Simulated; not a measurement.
## LiCuO2: what the settings do to the optical spectrum

How far do the settings move the optical read-outs of LiCuO2?

Program: an electronic-structure code. Level of theory: DFT, PBE, plane-wave PAW, default files, scalar-relativistic, independent-particle optical response without local fields. Results are calculated unless marked as measured.

### Step 1. Set-up

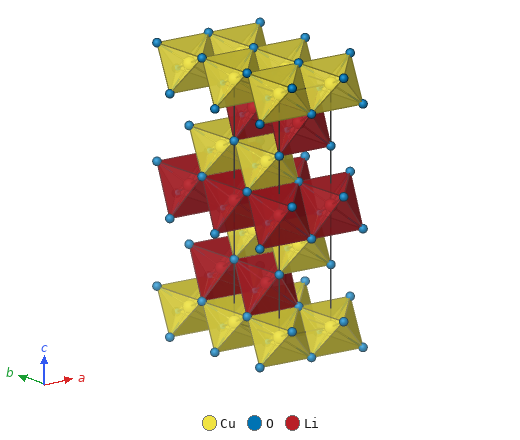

The starting structure, seen from a free direction (copper yellow, oxygen blue, lithium red). 1×2×1 cells are drawn. This picture shows the conventional cell, with its axes. Some periodic images of atoms are drawn too.

### Step 2. Spectrum

The spectrum is a sum over vertical transitions between filled and empty bands at the fixed density, so many empty bands are needed.

input.yaml reads:

```yaml
crystal:
  lattice:
    - [1.4718471383, 0.8497713415, 4.7785718475]
    - [-1.4718471383, 0.8497713415, 4.7785718475]
    - [0.0, -1.699542683, 4.7785718475]
  atoms:
    - { symbol: Cu, position: [0.0, 0.0, 0.0] }
    - { symbol: O, position: [0.256374, 0.256374, 0.256374] }
    - { symbol: O, position: [0.743626, 0.743626, 0.743626] }
    - { symbol: Li, position: [0.5, 0.5, 0.5] }
kpoints:
  mp_grid: { grid: [12, 12, 12] }
scf:
  occupations: { method: fermi_dirac, width: 0.1 }
hamiltonian:
  xc: pbe
  pseudopotentials: { kind: paw }
output:
  optics:
    e_range: [0, 20]
    de: 0.05
    sigma: 0.15
    drude_damping: 0.1
    nscf_kmesh: { grid: [16, 16, 16] }
    bands: auto
```

Command:

```
dft run input.yaml --threads 2 --pin off --max-ram 5120MiB --backend cpu --events-out ev --progress --plain --runs-dir out
```

Numbers of over 12 decimals in the logs are rounded to 6 here.

The program printed:

```text
[...]
Crystal: 4 atoms, lattice volume = 35.860 Å³
Basis set: ecut = 420 eV, 681 PW (Γ), FFT grids on a1−a3, a2−a3, a3
Bands: 21, of which v1, the nominal top of the filled ones, is band 17 counted from 1 (16 counted from 0)
[...]
Space group: R-3m (ITA 166), of the structure as read, at distance tolerance 3.3e-5 Å
k-points: 189 of 1728
[...]
SCF 1 converged in 11 iterations: F = -7963.702763 eV  dr2 = 4.26e-12
[...]
SCF converged after 11 iterations
Free energy (F): -7963.702763 eV
[...]
Fermi energy:    8.681225 eV
[...]
(head of the table of spectra)
# intraband_term = drude
# n_periodic_directions = 3
# eps1_interband_at_0(xx yy zz xy xz yz) = 147.759634 147.759634 140.170789 0.000000 0.000000 -0.000000
# eps1_interband_at_0_completed(xx yy zz) = 147.785428 147.785428 140.196601
# k_sum = mesh_cells
# eps2_relative_error = 0.0046
# drude_weight_relative_error = 0.0122
# eps1_interband_at_0_relative_error = 0.0144
# f_sum_interband_n_eff(xx yy zz) = 20.525579 20.525579 20.609536
# f_sum_interband_n_eff_momentum_only(xx yy zz) = 14.058250 14.058250 13.960735
# fermi_ev = 8.681479
# fermi_mp_grid = 16 16 16
# fermi_mp_shift = 0 0 0
# occupation_method = fermi_dirac
# smearing_width_ev = 1e-1
# drude_damping_ev = 1e-1
# drude_plasma_energy_squared_ev2(xx yy zz xy xz yz) = 12.333700 12.333700 9.260620 0.000000 -0.000000 -0.000000
# drude_plasma_energy_ev(xx yy zz) = 3.511937 3.511937 3.043127
# f_sum_intraband_n_eff(xx yy zz) = 0.320769 0.320769 0.240846
# f_sum_n_eff(xx yy zz) = 20.846348 20.846348 20.850382 of n_electrons = 34.000000
```

Wall time 9.9 min (2 threads of Arm Neoverse N1, shared host); peak memory 3 GiB.

This run has no spin polarisation, although Cu can carry a moment.

This step gave:

```
main peak of the optical conductivity above 1 eV, first axis : 15.00 eV
Drude plasma energy, first axis                              : 3.512 eV
bands summed                                                 : 75
spectra valid up to                                          : 68.6744 eV
program's estimate of the k-sum error in Im epsilon          : 0.46 %
electrons in the f-sum                                       : 20.85
```

The Im ε has structure finer than the step of the table below, so its rows give means over 2 eV, whole bins alone (the curve runs from 0.3 to 20 eV). Peaks (eV: height): E ∥ x or y 1.6: 20.1, 14.7: 4.05; E ∥ z 1.8: 13.7, 3.5: 8.03, 14.9: 5.33.

Im ε against photon energy; means over each step:

| photon energy (eV) | E ∥ x or y | E ∥ z |
| --- | --- | --- |
| 2 | 10.3 | 5.38 |
| 4 | 1.88 | 3.16 |
| 6 | 0.884 | 1.20 |
| 8 | 1.33 | 1.25 |
| 10 | 1.41 | 1.55 |
| 12 | 2.24 | 2.34 |
| 14 | 2.84 | 3.36 |
| 16 | 2.88 | 2.53 |
| 18 | 2.14 | 1.85 |

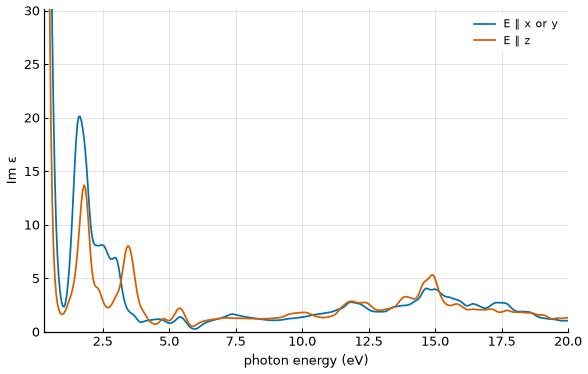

Im ε against photon energy.

### Step 3. Line shape, Fermi-Dirac derivative

The broadening is typed; it stands in for lifetimes and for the finite mesh, and it sets peak heights.

input.yaml: that of step 2 with these lines changed.

```diff
@@ -21,3 +21,4 @@
     de: 0.05
-    sigma: 0.15
+    sigma: 0.05
+    scheme: fermi_dirac
     drude_damping: 0.1
```

The program printed:

```text
[...]
Crystal: 4 atoms, lattice volume = 35.860 Å³
Basis set: ecut = 420 eV, 681 PW (Γ), FFT grids on a1−a3, a2−a3, a3
Bands: 21, of which v1, the nominal top of the filled ones, is band 17 counted from 1 (16 counted from 0)
[...]
k-points: 189 of 1728
[...]
SCF 1 converged in 11 iterations: F = -7963.702763 eV  dr2 = 4.26e-12
[...]
SCF converged after 11 iterations
Free energy (F): -7963.702763 eV
[...]
Fermi energy:    8.681225 eV
[...]
(head of the table of spectra)
# intraband_term = drude
# n_periodic_directions = 3
[...]
# eps1_interband_at_0_completed(xx yy zz) = 163.669247 163.669247 156.084301
# k_sum = mesh_cells
# eps2_relative_error = 0.0076
# drude_weight_relative_error = 0.0122
# eps1_interband_at_0_relative_error = 0.0148
# f_sum_interband_n_eff(xx yy zz) = 20.274653 20.274653 20.367098
# f_sum_interband_n_eff_momentum_only(xx yy zz) = 13.986038 13.986038 13.883035
# fermi_ev = 8.681484
# fermi_mp_grid = 16 16 16
# fermi_mp_shift = 0 0 0
# occupation_method = fermi_dirac
# smearing_width_ev = 1e-1
# drude_damping_ev = 1e-1
[...]
# drude_plasma_energy_ev(xx yy zz) = 3.512006 3.512006 3.043088
# f_sum_intraband_n_eff(xx yy zz) = 0.320782 0.320782 0.240840
# f_sum_n_eff(xx yy zz) = 20.595435 20.595435 20.607938 of n_electrons = 34.000000
```

Run time: 16 min. Hardware: 2 threads; peak memory 3 GiB.

Numbers from this step:

| Quantity | Value |
| --- | --- |
| main peak of the optical conductivity above 1 eV, first axis | 14.68 eV |
| bands summed | 73 |
| spectra valid up to | 67.3369 eV |
| program's estimate of the k-sum error in Im epsilon | 0.76 % |
| electrons in the f-sum | 20.60 |

The Im ε, E ∥ x or y has structure finer than the step of the table below, so its rows give means over 2 eV, whole bins alone (the curve runs from 0.3 to 20 eV). Peaks (eV: height): base run 1.6: 20.1, 14.7: 4.05; line shape, Fermi-Dirac derivative 1.6: 20.6, 14.7: 4.13.

The runs together, line E ∥ x or y. Im ε, E ∥ x or y against photon energy; means over each step:

| photon energy (eV) | base run | line shape, Fermi-Dirac derivative |
| --- | --- | --- |
| 2 | 10.3 | 10.3 |
| 4 | 1.88 | 1.88 |
| 6 | 0.884 | 0.884 |
| 8 | 1.33 | 1.34 |
| 10 | 1.41 | 1.41 |
| 12 | 2.24 | 2.24 |
| 14 | 2.84 | 2.84 |
| 16 | 2.88 | 2.88 |
| 18 | 2.14 | 2.14 |

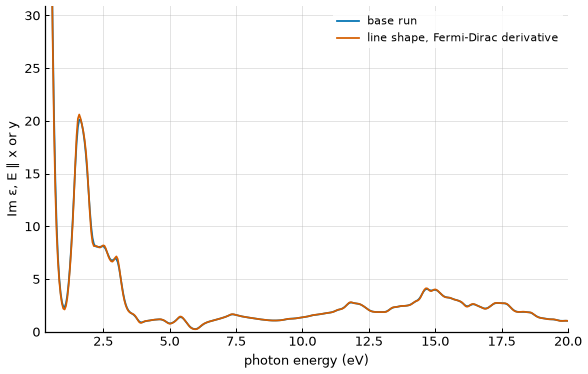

Im ε, E ∥ x or y against photon energy.

The conductivity's main peak above 1 eV goes from 15.0 to 14.7 eV and the Drude plasma energy along the first axis stays at 3.51 eV, at 1.7 times the base run's time.

### Step 4. Carrier damping, 0.5 eV

The Drude term's damping is changed.

input.yaml: that of step 3 with these lines changed.

```diff
@@ -21,5 +21,4 @@
     de: 0.05
-    sigma: 0.05
-    scheme: fermi_dirac
-    drude_damping: 0.1
+    sigma: 0.15
+    drude_damping: 0.5
     nscf_kmesh: { grid: [16, 16, 16] }
```

The program printed:

```text
[...]
Crystal: 4 atoms, lattice volume = 35.860 Å³
Basis set: ecut = 420 eV, 681 PW (Γ), FFT grids on a1−a3, a2−a3, a3
Bands: 21, of which v1, the nominal top of the filled ones, is band 17 counted from 1 (16 counted from 0)
[...]
k-points: 189 of 1728
[...]
SCF 1 converged in 11 iterations: F = -7963.702763 eV  dr2 = 4.26e-12
[...]
SCF converged after 11 iterations
Free energy (F): -7963.702763 eV
[...]
Fermi energy:    8.681225 eV
[...]
(head of the table of spectra)
# intraband_term = drude
# n_periodic_directions = 3
[...]
# eps1_interband_at_0_completed(xx yy zz) = 147.785428 147.785428 140.196601
# k_sum = mesh_cells
# eps2_relative_error = 0.0046
# drude_weight_relative_error = 0.0122
# eps1_interband_at_0_relative_error = 0.0144
# f_sum_interband_n_eff(xx yy zz) = 20.525579 20.525579 20.609536
# f_sum_interband_n_eff_momentum_only(xx yy zz) = 14.058250 14.058250 13.960735
# fermi_ev = 8.681479
# fermi_mp_grid = 16 16 16
# fermi_mp_shift = 0 0 0
# occupation_method = fermi_dirac
# smearing_width_ev = 1e-1
# drude_damping_ev = 5e-1
[...]
# drude_plasma_energy_ev(xx yy zz) = 3.511937 3.511937 3.043127
# f_sum_intraband_n_eff(xx yy zz) = 0.320769 0.320769 0.240846
# f_sum_n_eff(xx yy zz) = 20.846348 20.846348 20.850382 of n_electrons = 34.000000
```

The job ended after 9.7 min (2 threads; peak memory 3.1 GiB; 11 min of CPU time).

This step gave:

```
main peak of the optical conductivity above 1 eV, first axis : 15.00 eV
bands summed                                                 : 75
spectra valid up to                                          : 68.6744 eV
program's estimate of the k-sum error in Im epsilon          : 0.46 %
electrons in the f-sum                                       : 20.85
```

The Im ε, E ∥ x or y has structure finer than the step of the table below, so its rows give means over 2 eV, whole bins alone (the curve runs from 0.3 to 20 eV). Peaks (eV: height): base run 1.6: 20.1, 14.7: 4.05; carrier damping, 0.5 eV 1.6: 21.2, 14.7: 4.06.

The runs together, line E ∥ x or y. Table of Im ε, E ∥ x or y by photon energy; means over each step:

| photon energy (eV) | base run | carrier damping, 0.5 eV |
| --- | --- | --- |
| 2 | 10.3 | 11.2 |
| 4 | 1.88 | 1.96 |
| 6 | 0.884 | 0.908 |
| 8 | 1.33 | 1.34 |
| 10 | 1.41 | 1.41 |
| 12 | 2.24 | 2.24 |
| 14 | 2.84 | 2.84 |
| 16 | 2.88 | 2.88 |
| 18 | 2.14 | 2.14 |

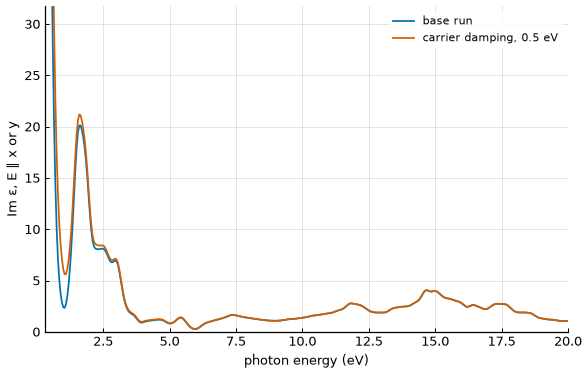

Im ε, E ∥ x or y against photon energy.

The conductivity's main peak above 1 eV stays at 15.0 eV and the Drude plasma energy along the first axis stays at 3.51 eV, at about the same cost.

### Step 5. Volume, -6 %

How does the response follow a deformation of the cell?

input.yaml, the sections that differ from step 4:

```yaml
crystal:
  lattice:
    - [1.4418010108, 0.8324242017, 4.6810226013]
    - [-1.4418010108, 0.8324242017, 4.6810226013]
    - [0.0, -1.6648484034, 4.6810226013]
  atoms:
    - { symbol: Cu, position: [0.0, 0.0, 0.0] }
    - { symbol: O, position: [0.256374, 0.256374, 0.256374] }
    - { symbol: O, position: [0.743626, 0.743626, 0.743626] }
    - { symbol: Li, position: [0.5, 0.5, 0.5] }
output:
  optics:
    e_range: [0, 20]
    de: 0.05
    sigma: 0.15
    drude_damping: 0.1
    nscf_kmesh: { grid: [16, 16, 16] }
    bands: auto
# kpoints, scf, hamiltonian: as in step 4
```

The program printed:

```text
[...]
Crystal: 4 atoms, lattice volume = 33.709 Å³
Basis set: ecut = 420 eV, 663 PW (Γ), FFT grids on a1−a3, a2−a3, a3
Bands: 21, of which v1, the nominal top of the filled ones, is band 17 counted from 1 (16 counted from 0)
[...]
k-points: 189 of 1728
[...]
SCF 1 converged in 11 iterations: F = -7963.645678 eV  dr2 = 4.27e-12
[...]
SCF converged after 11 iterations
Free energy (F): -7963.645678 eV
[...]
Fermi energy:    9.701441 eV
[...]
(head of the table of spectra)
# intraband_term = drude
# n_periodic_directions = 3
[...]
# eps1_interband_at_0_completed(xx yy zz) = 150.687972 150.687972 141.657562
# k_sum = mesh_cells
# eps2_relative_error = 0.0051
# drude_weight_relative_error = 0.0130
# eps1_interband_at_0_relative_error = 0.0155
# f_sum_interband_n_eff(xx yy zz) = 20.683551 20.683551 20.792133
# f_sum_interband_n_eff_momentum_only(xx yy zz) = 14.024247 14.024247 13.928338
# fermi_ev = 9.701780
# fermi_mp_grid = 16 16 16
# fermi_mp_shift = 0 0 0
# occupation_method = fermi_dirac
# smearing_width_ev = 1e-1
# drude_damping_ev = 1e-1
[...]
# drude_plasma_energy_ev(xx yy zz) = 3.737154 3.737154 3.180044
# f_sum_intraband_n_eff(xx yy zz) = 0.341436 0.341436 0.247226
# f_sum_n_eff(xx yy zz) = 21.024987 21.024987 21.039359 of n_electrons = 34.000000
```

It took 8.9 min on 2 threads; peak memory 2.9 GiB.

Numbers from this step:

```
main peak of the optical conductivity above 1 eV, first axis : 15.52 eV
Drude plasma energy, first axis                              : 3.737 eV
bands summed                                                 : 73
spectra valid up to                                          : 69.9139 eV
program's estimate of the k-sum error in Im epsilon          : 0.51 %
electrons in the f-sum                                       : 21.02
```

The atoms keep their fractional positions in the strained cell; they aren't relaxed.

The Im ε, E ∥ x or y has structure finer than the step of the table below, so its rows give means over 1 eV, whole bins alone (the curve runs from 0.3 to 20 eV). Peaks (eV: height): base run 1.6: 20.1, 14.7: 4.05; volume, -6 % 1.8: 18.4, 15.5: 4.09.

The runs together, line E ∥ x or y. Im ε, E ∥ x or y against photon energy; means over each step:

| photon energy (eV) | base run | volume, -6 % |
| --- | --- | --- |
| 1 | 11.8 | 10.8 |
| 2 | 13.1 | 13.2 |
| 3 | 5.64 | 6.60 |
| 4 | 1.20 | 1.61 |
| 5 | 1.08 | 1.01 |
| 6 | 0.641 | 0.838 |
| 7 | 1.34 | 0.797 |
| 8 | 1.35 | 1.50 |
| 9 | 1.12 | 1.18 |
| 10 | 1.39 | 1.26 |
| 11 | 1.85 | 1.52 |
| 12 | 2.53 | 2.20 |
| 13 | 2.00 | 2.34 |
| 14 | 2.67 | 2.41 |
| 15 | 3.75 | 3.55 |
| 16 | 2.80 | 3.46 |
| 17 | 2.48 | 2.59 |
| 18 | 2.17 | 2.65 |
| 19 | 1.40 | 1.84 |

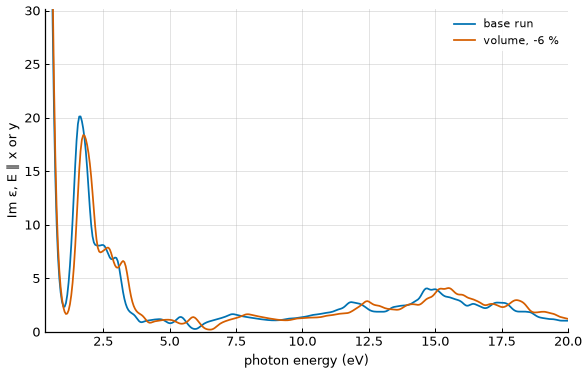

Im ε, E ∥ x or y, plotted against photon energy.

The conductivity's main peak above 1 eV goes from 15.0 to 15.5 eV and the Drude plasma energy along the first axis goes from 3.51 to 3.74 eV, at about the same cost.

### Step 6. One more variant

In this try the input is made faulty on purpose, to show what that does.

input.yaml reads:

```yaml
crystal:
  lattice:
    - [1.4718471383, 0.8497713415, 4.7785718475]
    - [-1.4718471383, 0.8497713415, 4.7785718475]
    - [0.0, -1.699542683, 4.7785718475]
  atoms:
    - { symbol: Cu, position: [0.0, 0.0, 0.0] }
    - { symbol: O, position: [0.256374, 0.256374, 0.256374] }
    - { symbol: O, position: [0.743626, 0.743626, 0.743626] }
    - { symbol: Li, position: [0.5, 0.5, 0.5] }
kpoints:
  mp_grid: { grid: [12, 12, 12] }
scf:
  occupations: { method: fermi_dirac, width: 0.1 }
  max_iter: 60
hamiltonian:
  xc: pbe
  pseudopotentials: { kind: paw }
output:
  optics:
    e_range: [0, 20]
    de: 0.05
    sigma: 0.03
    drude_damping: 0.1
    nscf_kmesh: { grid: [5, 5, 5] }
    bands: auto
    kdotp_interpolation: "off"
```

The program printed:

```text
basis.fft_grid_basis auto: the FFT boxes are laid along the combinations [[1, 0, -1], [0, 1, -1], [0, 0, 1]] of the cell's own vectors, 2.944, 2.944 and 5.072 Å long. The dense box has 20×20×36 points. Along the cell's own vectors, as sized, it would have 36×36×36, 3.24 times as many. Of the 12 symmetry operations that the crystal satisfies within crystal.symmetry.tolerance (time reversal apart; of a slab, those that [...]
[...]
Crystal: 4 atoms, lattice volume = 35.860 Å³
Basis set: ecut = 420 eV, 681 PW (Γ), FFT grids on a1−a3, a2−a3, a3
Bands: 21, of which v1, the nominal top of the filled ones, is band 17 counted from 1 (16 counted from 0)
Symmetry: 12 space group operations
[...]
k-points: 189 of 1728
[...]
SCF iter   1: F=—  HF=-7963.703458 eV  |F-HF|=—  |Δ(HF+E_count)|=         —  Δρ=4.63e-3  dr2=8.34e-3  ethr=1.77e-3  ⟨swp⟩=4.9  Hψ=14977  notcnv=0
[...]
SCF iter  11: F=-7963.702763 eV  HF=-7963.702763 eV  |F-HF|=2.73e-12  |Δ(HF+E_count)|=  1.73e-11  Δρ=1.23e-7  dr2=4.26e-12  ethr=1.00e-12  ⟨swp⟩=2.0  Hψ=11397  notcnv=0
SCF 1 converged in 11 iterations: F = -7963.702763 eV  dr2 = 4.26e-12
[...]
NSCF: frozen V_eff on 19 k-points
SCF converged after 11 iterations
Free energy (F): -7963.702763 eV
[...]
Internal energy: -7963.550612 eV  (E = F + TS)
E sigma→0 (E₀):  -7963.626688 eV
Entropy (-TS):   -0.152151 eV (-38.038 meV/atom)
Fermi energy:    8.681225 eV
[...]
--- Band table (eV; the first three rows and the last of 189) ---
  k-point 0: bands = [... 13 lower, 7.2007, 7.2007, 7.3476, 9.0946, 9.0946, 13.2999, 15.9332, 21.3605]
  k-point 1: bands = [... 13 lower, 7.1448, 7.2380, 7.3684, 8.8776, 9.0456, 13.6230, 16.3022, 21.2779]
  k-point 2: bands = [... 13 lower, 7.0035, 7.2692, 7.2924, 8.5277, 8.9367, 14.4326, 17.1925, 21.0376]
  k-point 188: bands = [... 13 lower, 6.8916, 7.1072, 7.1072, 9.1430, 9.1430, 14.4715, 16.1769, 21.4079]
```

Wall time 28 s (2 threads); peak memory 0.37 GiB; 50 s of CPU time.

In the SCF lines HF is the Harris–Foulkes energy and dr2 the Hartree energy of the density residual, in eV; the loop may stop once dr2 is under the threshold and the program's other checks hold. Hψ counts applications of the Hamiltonian.

The run finished. A setting was moved off its sound value on purpose, so it serves as a test and not as the result.

The fault put into the input: a coarse mesh summed at its points with narrow lines (output.optics.kdotp_interpolation = "off", output.optics.nscf_kmesh.grid = [5, 5, 5] and output.optics.sigma = 0.03).

The cure is to go back to the base run's input.

The Drude plasma energy along the first axis goes from 3.51 to 2.58 eV, in 4.7 % of the base run's time. The lines are 0.03 eV wide here and 0.15 eV there, which moves peaks by itself.

The Im ε, E ∥ x or y has structure finer than the step of the table below, so its rows give means over 1 eV, whole bins alone (the curve runs from 0.3 to 20 eV). Peaks (eV: height): sound run 1.6: 20.1, 14.7: 4.05; this run 0.5: 28.9, 0.8: 24.5, 1.4: 16.9, 1.6: 30.2, 1.9: 21.9, 2.0: 25.7, 3.0: 14.6.

The runs together, line E ∥ x or y. Table of Im ε, E ∥ x or y by photon energy; means over each step:

| photon energy (eV) | sound run | this run |
| --- | --- | --- |
| 1 | 11.8 | 7.58 |
| 2 | 13.1 | 12.8 |
| 3 | 5.64 | 5.37 |
| 4 | 1.20 | 1.11 |
| 5 | 1.08 | 0.966 |
| 6 | 0.641 | 0.735 |
| 7 | 1.34 | 0.845 |
| 8 | 1.35 | 1.45 |
| 9 | 1.12 | 1.04 |
| 10 | 1.39 | 1.40 |
| 11 | 1.85 | 1.71 |
| 12 | 2.53 | 2.85 |
| 13 | 2.00 | 1.89 |
| 14 | 2.67 | 2.36 |
| 15 | 3.75 | 4.00 |
| 16 | 2.80 | 2.76 |
| 17 | 2.48 | 2.46 |
| 18 | 2.17 | 2.22 |
| 19 | 1.40 | 1.51 |

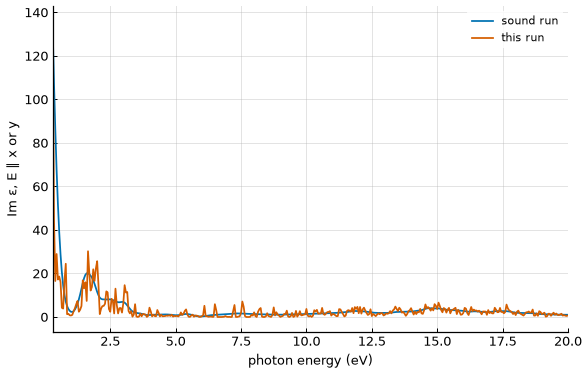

Im ε, E ∥ x or y, plotted against photon energy.

(Continued in part 2 of 2.)

[Logs are printed without paths, hosts, clocks, repeated set-up lines and the standing remarks that a program may print on its own settings, such as how far it seeks lower states.]

[Hosts, paths, dates, database ids (printed as entryN), source tags and the programs' standing remarks are cut or masked in the printed files.]
